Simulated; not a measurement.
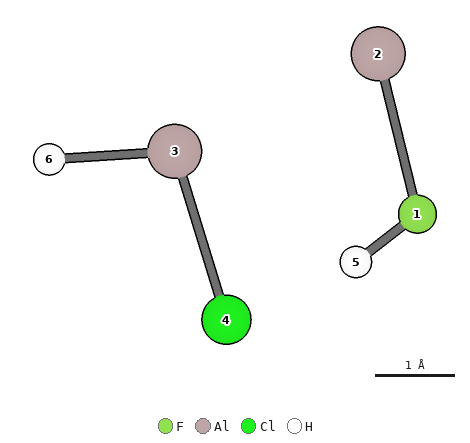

**Figure 1.** The structure (ball-and-stick view, seen on its broad side; atoms are numbered from 1 in the order of the input). Sticks mark near contacts.

Al₂H₂ClF: single-point calculation

The run: single-point calculation of Al₂H₂ClF. Method and program: RKS r2SCAN-D4/def2-TZVPP.

The geometry comes from this level: PBE0-D4/def2-TZVP.

Input file
```yaml
crystal:
  periodic: [false, false, false]
  atoms:
    - {symbol: F, position_ang: [-1.732221, -2.061779, -0.473399]}
    - {symbol: Al, position_ang: [-2.000130, -0.571603, 1.001240]}
    - {symbol: Al, position_ang: [0.732823, -0.123294, 0.196579]}
    - {symbol: Cl, position_ang: [0.893821, -1.749302, -1.358191]}
    - {symbol: H, position_ang: [-0.824808, -2.069395, -0.884355]}
    - {symbol: H, position_ang: [2.187072, 0.559747, 0.174540]}
basis:
  gaussian: {orbitals: def2-TZVPP}
hamiltonian: {xc: r2scan, dispersion: d4}
```

Command:
```bash
dft run in.yaml --threads 2 --pin off --events-out ev --progress --plain --max-ram 4352MiB
```

The program's output
```
Functional definition: r2SCAN
  name "r2SCAN"
  cite "Furness, Kaplan, Ning, Perdew & Sun, J. Phys. Chem. Lett. 11, 8208 (2020) doi:10.1021/acs.jpclett.0c02405"
  cite "Furness, Kaplan, Ning, Perdew & Sun, J. Phys. Chem. Lett. 11, 9248 (2020) doi:10.1021/acs.jpclett.0c03077"
  parent r2scan
  parameter k0 = 0.174
  parameter k1 = 0.065
  parameter a1 = 4.9479
  exchange = r2scan_x(k0 = k0, k1 = k1, a1 = a1)
  correlation = r2scan_c
1106 factors; their error is unknown
mean field evaluation 1: about -28463.5529 eV, gradient 3.2e1 eV
mean field evaluation 2: about -28460.6050 eV, gradient 5.6e1 eV
mean field evaluation 4: about -28465.3265 eV, gradient 2.1e0 eV
mean field evaluation 8: about -28465.3409 eV, gradient 3.7e-2 eV
mean field evaluation 16: about -28465.3244 eV, gradient 4.9e-5 eV
mean field -28465.32443612 eV, -1046.0813785375 hartree, gradient 4.9e-5 eV, S^2 0.000000; 0 other end points of the search recorded, 0 dependent functions left out
reference -28465.32444776 eV, -1046.0813789655 hartree; 27, 27 occupied and 158, 158 virtual orbitals, 1106 factors
Total energy: -28465.35951252 eV, -1046.0826675715 hartree
```

Results in brief

| quantity | value |
| --- | --- |
| outcome | converged |
| total energy | −28465.3595 eV |
| mean-field energy | −28465.3244 eV |
| dispersion energy | −0.0351 eV |
| SCF solution under orbital rotations | stable |
| hardware | 2 threads of Arm Neoverse V2, 95 GiB of memory available, shared host |
| wall time | 5.5 s (CPU time 9.8 s) |
| peak memory | 0.23 GiB |
